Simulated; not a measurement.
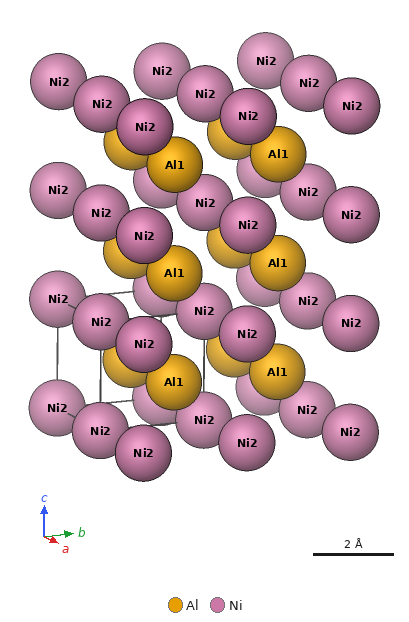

Figure 1. The structure (spheres-only view of the reduced cell, repeated 2 × 2 × 3, seen slightly off an axis; atoms are numbered from 1 in the order of the input).

# AlNi: single-point calculation

AlNi (2 atoms in the cell), computed with DFT LDA, scalar-relativistic, plane waves, PAW, no spin polarisation.

The structure derives from a Materials Project entry. It belongs to a series of runs on one base structure; here: band edges of the strained film's bulk. Figures and captions count atoms from 1; the log counts them from 0 in places.

## Input
```yaml
crystal:
  lattice:
    - [3.9621883179, 4.638e-07, -0.002523148]
    - [-1.9810937572, 3.4313559698, 0.0025231479]
    - [-1.9821493832, 1.14439448, 1.6461134434]
  atoms:
    - { symbol: Al, position: [0.5, 0.5, 0.5] }
    - { symbol: Ni, position: [0.0, 0.0, 0.0] }
basis:
  ecutwfc: 420
kpoints:
  mp_grid: { grid: [9, 9, 20] }
hamiltonian:
  xc: lda
scf:
  occupations: { method: gaussian, width: 0.1 }
output:
  forces: true
  stress: true
  eigenvalues: true
```

Run on 4 threads of Intel Xeon @ 2.70GHz, 189 GiB of memory available, shared host.

Run as:
```bash
dft run input.yaml --threads 4 --pin off --max-ram 8192MiB --backend cpu --events-out ev --progress --plain --runs-dir out
```

## The program's output
```
Engine: dft, x86_64-unknown-linux-gnu
Pseudopotentials: kind: paw
Pseudopotential: Al, paw, valence charge 3, recommended cutoff 420 eV (normal), Al.paw
Pseudopotential: Ni, paw, valence charge 18, recommended cutoff 420 eV (normal), Ni.paw
Functional definition: SPW92
  exchange = slater_x
  correlation = pw_c
Crystal: 2 atoms, lattice volume = 22.357 Å³
Basis set: ecut = 420 eV, 449 PW (Γ)
Bands: 15, of which v1, the nominal top of the filled ones, is band 11 counted from 1 (10 counted from 0)
Symmetry: 4 space group operations
Space group: C2/m (ITA 12), of the structure as read, at distance tolerance 2.8e-5 Å
k-points: 455 of 1620
Non-local potential: Al, projectors of the file, l = 0: 2, l = 1: 2, l = 2: 1
Non-local potential: Ni, projectors of the file, l = 0: 3, l = 1: 2, l = 2: 3, l = 3: 1
PAW form: soft (Blöchl's): semilocal exchange-correlation on the pseudo side does not see the compensation charge
PAW frozen core: Al, regenerated for the run's functional, and the local potential with it (the file was generated under x = pbe(κ = 0.804, μ = 0.2195149727645171), c = pbe(β = 0.06672455060314922))
PAW frozen core: Ni, regenerated for the run's functional, and the local potential with it (the file was generated under x = pbe(κ = 0.804, μ = 0.2195149727645171), c = pbe(β = 0.06672455060314922))
PAW one-centre angular grid: Al, 110 points (default); XC on 64 Gauss nodes
PAW one-centre angular grid: Ni, 590 points (default); XC on 64 Gauss nodes
Initial density: superposition of atomic densities (neutral atoms: chi_scale 0, normalization atom), corrected by the library's trained network
Initial wavefunctions: pseudopotential atomic-orbital guess
Functional: x = slater, c = lda
SCF iter   1: F=—  HF=-6287.663601 eV  |F-HF|=—  |Δ(HF+E_count)|=         —  Δρ=1.69e-2  dr2=2.84e-2  ethr=1.77e-3  ⟨swp⟩=4.7  Hψ=31041  notcnv=0
preconditioner: auto → none  [metal: Δε(μ)=0.007 eV  Ē_g=10.165 eV  σ=0.100 eV  W_gap=0.04  n_scr=6 (ndim 8)  ℏωp=28.3 eV  f_vac=0.000  D(μ)=0.84/eV (n_scr^D=6)  sad-step TF]
SCF iter   2: F=—  HF=-6287.658913 eV  |F-HF|=—  |Δ(HF+E_count)|=   4.69e-3  Δρ=4.47e-3  dr2=1.70e-3  ethr=1.35e-4  ⟨swp⟩=2.9  Hψ=14140  notcnv=0  defer=117
SCF iter   3: F=—  HF=-6287.658681 eV  |F-HF|=—  |Δ(HF+E_count)|=   2.32e-4  Δρ=1.00e-3  dr2=8.80e-5  ethr=8.10e-6  ⟨swp⟩=1.0  Hψ=6708  notcnv=0  defer=117
SCF iter   4: F=—  HF=-6287.658664 eV  |F-HF|=—  |Δ(HF+E_count)|=   1.66e-5  Δρ=9.80e-5  dr2=1.71e-6  ethr=4.19e-7  ⟨swp⟩=1.3  Hψ=6770  notcnv=0  defer=117
iter 5 did not close the SCF: its close was put off for the readings that it lacked (scf_convergence_deferred on its scf_iter line)
SCF iter   5: F=-6287.658664 eV  HF=-6287.658664 eV  |F-HF|=1.45e-8  |Δ(HF+E_count)|=   3.10e-7  Δρ=1.08e-5  dr2=1.57e-8  ethr=8.14e-9  ⟨swp⟩=2.0  Hψ=8379  notcnv=0  defer=117
SCF iter   6: F=-6287.658664 eV  HF=-6287.658664 eV  |F-HF|=2.33e-10  |Δ(HF+E_count)|=   1.92e-9  Δρ=1.41e-6  dr2=2.60e-10  ethr=7.48e-11  ⟨swp⟩=3.3  Hψ=23864  notcnv=0
SCF 1 converged in 6 iterations: F = -6287.658664 eV  dr2 = 2.60e-10
  greatest PAW one-centre occupation: 1.002 electrons in one spin orbital (limit 2), on the Ni atom at site 1 (counted from 0), in its partial waves of l = 1
SCF converged after 6 iterations
Free energy (F): -6287.658664 eV
Harris-Foulkes:  -6287.658664 eV  (|F-HF|=2.33e-10)
Internal energy: -6287.654495 eV  (E = F + TS)
E sigma→0 (E₀):  -6287.656580 eV
Entropy (-TS):   -0.004169 eV (-2.084 meV/atom)
Fermi energy:    14.801618 eV
--- Per-component energies (eV) ---
  E_band       = -318.929196
  E_kinetic    = 314.566336
  E_local      = -4355.968236  (includes V_loc(G=0)·N_el)
  E_nonlocal   = 651.220874
  E_hartree    = 1874.378206
  E_xc         = -126.908161
  E_vxc        = -142.655334  (∫ρ·V_xc dr)
  E_paw        = -2009.373845  (= ΣΔE_a)
  E_vpaw       = -534.850904  (= ΣTr[D̂ρ^β])
  E_aug_tail   = 0.000449  (compensation charges beyond the density's cutoff)
  E_ewald      = -2636.059955
  E_core_change = 0.489837  (= ΣΔE_core)
  E_smearing   = -0.004169  (= −TS)
  E_closure    = -0.000000  (closes the sum)
  Σ components = -6287.658664   (vs F -6287.658664, Δ=0.00e0)
--- Forces (eV/Å), atoms counted from 1 ---
  atom   1  Al    -0.00000000    -0.00000000     0.00000000
  atom   2  Ni    -0.00000000     0.00000000     0.00000000
  max |Σ_I F_I| component: 2.47e-31 eV/Å
--- Stress (GPa, compression-positive) ---
        4.691416      -0.025846      -0.018100
       -0.025846       4.661572       0.010450
       -0.018100       0.010450       0.047344
  P = ⅓ Tr σ = 3.1334 GPa (31.334 kbar)
--- Band table (eV; the first three rows and the last of 455) ---
  k-point 0: bands = ["-87.8250", "-48.6605", "-48.6601", "-48.6493", "3.2168", "11.2385", "11.2404", "13.1128", "13.1146", "13.1587", "20.5207", "20.5542", "20.6495", "23.2210", "23.2279"]
  k-point 1: bands = ["-87.8249", "-48.6611", "-48.6607", "-48.6500", "3.3583", "11.2562", "11.2582", "13.0737", "13.0756", "13.1053", "19.9815", "20.0065", "20.4991", "23.9741", "23.9877"]
  k-point 2: bands = ["-87.8244", "-48.6629", "-48.6625", "-48.6520", "3.7791", "11.3083", "11.3104", "12.9521", "12.9574", "12.9578", "19.0793", "19.0971", "20.1608", "25.4949", "25.5148"]
  k-point 454: bands = ["-87.8212", "-48.6850", "-48.6815", "-48.6503", "8.3783", "10.4890", "11.6611", "12.1350", "12.6068", "12.6413", "14.2219", "17.0953", "18.9615", "25.6059", "29.1403"]
```

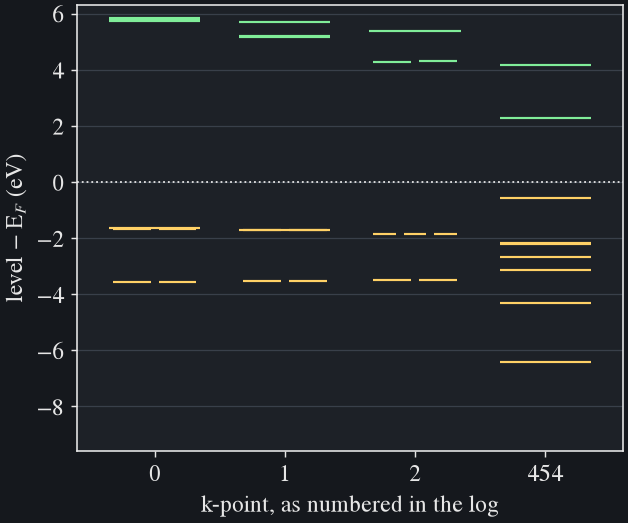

Figure 2. Kohn–Sham levels near the Fermi level (dotted) at the few k-points that the log prints; levels within 0.02 eV of each other stand side by side. The system is metallic on the full mesh.

## Results in brief

```json
{"quantity": "outcome", "value": "converged"}
{"quantity": "space group (tolerance 0.01 Å)", "value": "R-3m (166)"}
{"quantity": "electrons treated", "value": "21"}
{"quantity": "free energy", "value": "−6287.6587 eV"}
{"quantity": "Fermi energy", "value": "14.802 eV"}
{"quantity": "gap on the k-point mesh", "value": "none (metallic)"}
{"quantity": "pressure", "value": "3.13 GPa"}
{"quantity": "largest force (length of the vector)", "value": "under 0.001 eV/Å"}
{"quantity": "wall time", "value": "2.7 s (CPU time 8.8 s)"}
{"quantity": "peak memory", "value": "0.45 GiB"}
```

## Remarks

The run has no spin polarisation, so a magnetic state may lie lower.
